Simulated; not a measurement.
# BGeHCl (quartet): wave-function methods side by side at distance B2–Ge3 = 2.714 Å, cc-pVDZ, part 2 of 2

Gaussian basis; cc-pVDZ, core rule «outside noble gas», up to 20 orbitals frozen. The steps go on from the part before.

**8. CCSDT(Q) on UHF**

in.yaml

```yaml
crystal:
  periodic: [false, false, false]
  atoms:
    - {symbol: Cl, position_ang: [0.000000, 0.086339, 2.552187]}
    - {symbol: B, position_ang: [0.000000, 0.979735, 1.077305]}
    - {symbol: Ge, position_ang: [0.000000, -0.196367, -1.368627]}
    - {symbol: H, position_ang: [0.000000, 0.606386, -2.691011]}
basis:
  gaussian: {orbitals: cc-pVDZ}
magnetization: {spin_polarized: true, initial_magnetization: 3}
correlation: {method: ccsdt_q, electrons: outside_noble_gas}
```

Command:

```bash
dft run in.yaml --threads 1 --pin off --events-out ev --progress --plain --max-ram 2393MiB
```

Output:

```text
Functional definition: HF
  name "HF"
  cite "Fock, Z. Phys. 61, 126 (1930) doi:10.1007/BF01340294"
  parent pbe
  exchange = exact_x
  correlation = 0
1242 factors; integrals over basis functions are off by at most 1.7e-7 eV
mean field evaluation 1: about -69658.5330 eV, gradient 9.7e0 eV
mean field evaluation 2: about -69658.5643 eV, gradient 9.7e0 eV
mean field evaluation 4: about -69660.2074 eV, gradient 2.9e0 eV
mean field evaluation 8: about -69660.5159 eV, gradient 2.5e-1 eV
mean field evaluation 16: about -69660.5245 eV, gradient 1.6e-6 eV
mean field evaluation 32: about -69660.3851 eV, gradient 4.3e-1 eV
mean field evaluation 64: about -69659.3400 eV, gradient 2.5e0 eV
mean field evaluation 96: about -69659.6727 eV, gradient 3.5e-2 eV
mean field evaluation 128: about -69659.6762 eV, gradient 8.5e-2 eV
mean field -69660.52445491 eV, -2559.9770561185 hartree, gradient 5.2e-6 eV, S^2 3.849671; 5 other end points of the search recorded, 0 dependent functions left out
20 core orbitals not correlated: weight in the atoms' cores, before any rotation towards them, 1.000 or more for the frozen orbitals, at most 0.000 for the correlated occupied ones
reference -69660.52445491 eV, -2559.9770561185 hartree; 9, 6 occupied and 35, 38 virtual orbitals, 1242 factors
second order -6.77489627 eV of doubles, -0.00000000 eV of singles
cycle   1  -7.45917961 eV  change   -6.8e-1 eV  update   1.1e-1
cycle   2  -7.90825431 eV  change   -4.5e-1 eV  update   5.9e-2
cycle   3  -8.24824325 eV  change   -3.4e-1 eV  update   4.4e-2
cycle   4  -8.24645665 eV  change    1.8e-3 eV  update   2.3e-2
cycle   5  -8.27253353 eV  change   -2.6e-2 eV  update   1.5e-2
cycle   6  -8.30187358 eV  change   -2.9e-2 eV  update   1.1e-2
cycle   7  -8.30446373 eV  change   -2.6e-3 eV  update   6.6e-3
cycle   8  -8.30892687 eV  change   -4.5e-3 eV  update   4.2e-3
cycle   9  -8.31294489 eV  change   -4.0e-3 eV  update   2.4e-3
cycle  10  -8.31079571 eV  change    2.1e-3 eV  update   1.6e-3
cycle  11  -8.31280254 eV  change   -2.0e-3 eV  update   9.6e-4
cycle  12  -8.31259100 eV  change    2.1e-4 eV  update   5.3e-4
cycle  13  -8.31285277 eV  change   -2.6e-4 eV  update   3.6e-4
cycle  14  -8.31309965 eV  change   -2.5e-4 eV  update   1.9e-4
cycle  15  -8.31305971 eV  change    4.0e-5 eV  update   1.1e-4
cycle  16  -8.31301237 eV  change    4.7e-5 eV  update   6.7e-5
cycle  17  -8.31301015 eV  change    2.2e-6 eV  update   4.5e-5
cycle  18  -8.31299320 eV  change    1.7e-5 eV  update   2.6e-5
cycle  19  -8.31300121 eV  change   -8.0e-6 eV  update   1.6e-5
cycle  20  -8.31301497 eV  change   -1.4e-5 eV  update   1.1e-5
cycle  21  -8.31302069 eV  change   -5.7e-6 eV  update   8.3e-6
cycle  22  -8.31302619 eV  change   -5.5e-6 eV  update   5.8e-6
cycle  23  -8.31302975 eV  change   -3.6e-6 eV  update   4.1e-6
cycle  24  -8.31303175 eV  change   -2.0e-6 eV  update   2.7e-6
cycle  25  -8.31303436 eV  change   -2.6e-6 eV  update   1.8e-6
cycle  26  -8.31303591 eV  change   -1.5e-6 eV  update   1.2e-6
cycle  27  -8.31303626 eV  change   -3.5e-7 eV  update   7.7e-7
perturbative correction -0.02641761 eV, -0.0009708294 hartree
Total energy: -69668.86390878 eV, -2560.2835253956 hartree
```

Wall time 1.7 min (1 thread of Arm Neoverse V1, shared host); peak memory 0.77 GiB.

From the report: ⟨S²⟩ of the determinant 3.850 (pure quartet: 3.75); correlation -8.3395 eV; T1 0.046; largest double amplitude 0.13.

**9. CASSCF and MRCISD+Q, 5 electrons in 5 orbitals**

in.yaml: that of step 8 with these lines changed.

```diff
@@ -9,3 +9,3 @@
   gaussian: {orbitals: cc-pVDZ}
-magnetization: {spin_polarized: true, initial_magnetization: 3}
-correlation: {method: ccsdt_q, electrons: outside_noble_gas}
+magnetization: {spin_polarized: false, initial_magnetization: 3}
+correlation: {method: fic_mrcisd_q, electrons: outside_noble_gas, active_space: {window: {electrons: 5, orbitals: 5}}}
```

Launched as before.

Output:

```text
Functional definition: HF
  name "HF"
  cite "Fock, Z. Phys. 61, 126 (1930) doi:10.1007/BF01340294"
  parent pbe
  exchange = exact_x
  correlation = 0
700 factors; integrals over basis functions are off by at most 1.2e-3 eV
mean field evaluation 1: about -69658.6591 eV, gradient 1.2e1 eV
mean field evaluation 2: about -69658.6843 eV, gradient 1.2e1 eV
mean field evaluation 4: about -69660.1142 eV, gradient 2.8e0 eV
mean field evaluation 8: about -69660.3120 eV, gradient 8.2e-1 eV
mean field evaluation 16: about -69660.3539 eV, gradient 2.5e-5 eV
mean field evaluation 32: about -69660.3539 eV, gradient 2.3e-4 eV
mean field evaluation 64: about -69658.8583 eV, gradient 4.5e0 eV
mean field -69660.35389983 eV, -2559.9707883348 hartree, gradient 2.2e-6 eV, S^2 3.750000; 4 other end points of the search recorded, 0 dependent functions left out
reference -69660.35389983 eV, -2559.9707883348 hartree; 29, 26 occupied and 35, 38 virtual orbitals, 700 factors
state -69661.00963387 eV, -2559.9948861163 hartree
contracted CI cycle   1: correlation 0.00000000 eV, 0.0000000000 hartree, residual 2.09e1 eV
contracted CI cycle   2: correlation -6.53367448 eV, -0.2401081086 hartree, residual 3.08e0 eV
contracted CI cycle   3: correlation -6.72972847 eV, -0.2473129595 hartree, residual 9.75e-1 eV
contracted CI cycle   4: correlation -6.74860639 eV, -0.2480067105 hartree, residual 2.83e-1 eV
contracted CI cycle   5: correlation -6.75058706 eV, -0.2480794988 hartree, residual 9.86e-2 eV
contracted CI cycle   6: correlation -6.75082970 eV, -0.2480884157 hartree, residual 3.57e-2 eV
contracted CI cycle   7: correlation -6.75086129 eV, -0.2480895767 hartree, residual 1.35e-2 eV
contracted CI cycle   8: correlation -6.75086561 eV, -0.2480897354 hartree, residual 4.58e-3 eV
contracted CI cycle   9: correlation -6.75086609 eV, -0.2480897529 hartree, residual 1.36e-3 eV
contracted CI cycle  10: correlation -6.75086613 eV, -0.2480897544 hartree, residual 4.19e-4 eV
state -69661.00963387 eV, -2559.9948861163 hartree; corrected -69668.60949849 eV, -2560.2741759899 hartree
Total energy: -69668.60949849 eV, -2560.2741759899 hartree
```

Run time: 7 s. Hardware: 1 thread of Arm Neoverse V1, shared host.

From the report: 17 determinants; active occupations 1.92, 1.02, 1.00, 0.98, 0.08.

**10. CASSCF and NEVPT2, 5 electrons in 5 orbitals**

in.yaml: that of step 9 with these lines changed.

```diff
@@ -10,2 +10,2 @@
 magnetization: {spin_polarized: false, initial_magnetization: 3}
-correlation: {method: fic_mrcisd_q, electrons: outside_noble_gas, active_space: {window: {electrons: 5, orbitals: 5}}}
+correlation: {method: sc_nevpt2, electrons: outside_noble_gas, active_space: {window: {electrons: 5, orbitals: 5}}}
```

Launched as before.

Output:

```text
Functional definition: HF
  name "HF"
  cite "Fock, Z. Phys. 61, 126 (1930) doi:10.1007/BF01340294"
  parent pbe
  exchange = exact_x
  correlation = 0
700 factors; integrals over basis functions are off by at most 1.2e-3 eV
mean field evaluation 1: about -69658.6591 eV, gradient 1.2e1 eV
mean field evaluation 2: about -69658.6843 eV, gradient 1.2e1 eV
mean field evaluation 4: about -69660.1142 eV, gradient 2.8e0 eV
mean field evaluation 8: about -69660.3120 eV, gradient 8.2e-1 eV
mean field evaluation 16: about -69660.3539 eV, gradient 2.5e-5 eV
mean field evaluation 32: about -69660.3539 eV, gradient 2.3e-4 eV
mean field evaluation 64: about -69658.8583 eV, gradient 4.5e0 eV
mean field -69660.35389983 eV, -2559.9707883348 hartree, gradient 2.2e-6 eV, S^2 3.750000; 4 other end points of the search recorded, 0 dependent functions left out
reference -69660.35389983 eV, -2559.9707883348 hartree; 29, 26 occupied and 35, 38 virtual orbitals, 700 factors
state -69661.00963387 eV, -2559.9948861163 hartree
state -69661.00963387 eV, -2559.9948861163 hartree; corrected -69667.41989736 eV, -2560.2304589548 hartree
Total energy: -69667.41989736 eV, -2560.2304589548 hartree
```

Wall time 6 s (1 thread of Arm Neoverse V1, shared host).

From the report: 17 determinants; active occupations 1.92, 1.02, 1.00, 0.98, 0.08.

**11. Misses and costs**

No level here is safe as a reference; RCCSDT(Q) serves as a yardstick only. Rows without a time come out of other runs: HF, MP2 and CCSD of CCSD(T), CCSDT of CCSDT(Q), CASSCF and MRCISD of the multireference runs. The times of RCCSD(T), UCCSD(T) include forces.

Differences are taken before rounding.

```tsv
method	energy from the lowest RHF (meV)	from RCCSDT(Q) (meV)	time
RHF	0.0	+8494.5	
UHF	-170.5	+8324.0	
RMP2	-7025.1	+1469.4	
UMP2	-6945.3	+1549.2	
CISD	-7227.4	+1267.2	31 s
RCCSD	-8096.7	+397.8	
UCCSD	-8118.6	+375.9	
RCCSD(T)	-8402.3	+92.2	25 s
UCCSD(T)	-8413.0	+81.5	21 s
BCCD(T)	-8407.2	+87.3	17 s
RCCSDT	-8471.5	+23.0	
UCCSDT	-8483.6	+10.9	
RCCSDT(Q)	-8494.5	0	2 min
UCCSDT(Q)	-8510.0	-15.5	1.7 min
CASSCF pair	-655.7	+7838.8	
NEVPT2 pair	-7066.0	+1428.5	6 s
MRCISD pair	-7406.6	+1087.9	
MRCISD+Q pair	-8255.6	+238.9	7 s
```

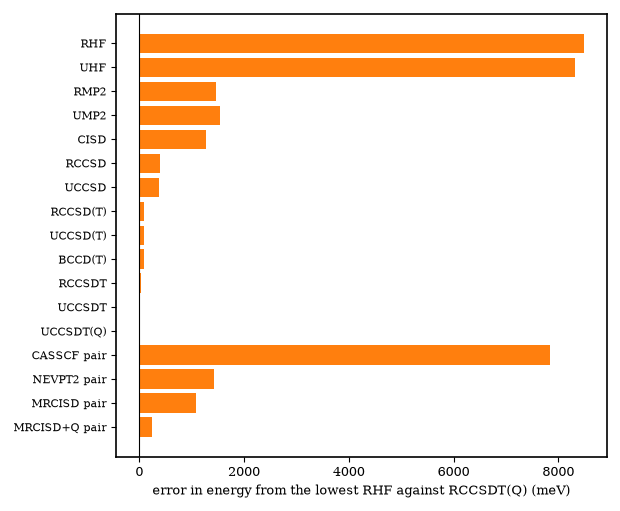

Deviations from RCCSDT(Q), method by method.

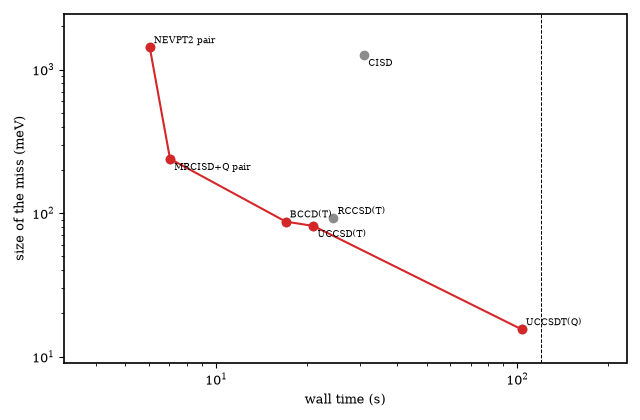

Accuracy for the time spent; red marks the levels that beat every quicker one drawn (of those quicker than the yardstick), and the dashed line is the time of RCCSDT(Q). Times are from a shared host.

**12. Summary of results**

The summary covers parts 1 to 2.

```
                      quantity        value
RCCSDT(Q) below the RHF energy   -8.4945 eV
           RMP2 from RCCSDT(Q)  +1469.4 meV
           UMP2 from RCCSDT(Q)  +1549.2 meV
          RCCSD from RCCSDT(Q)   +397.8 meV
       RCCSD(T) from RCCSDT(Q)    +92.2 meV
       UCCSD(T) from RCCSDT(Q)    +81.5 meV
      UCCSDT(Q) from RCCSDT(Q)    -15.5 meV
    NEVPT2 pair from RCCSDT(Q)  +1428.5 meV
  MRCISD+Q pair from RCCSDT(Q)   +238.9 meV
                 T1 diagnostic        0.033
```

What this shows: RCCSD(T) misses by +92.2 meV, 1.1 % of the correlation energy.
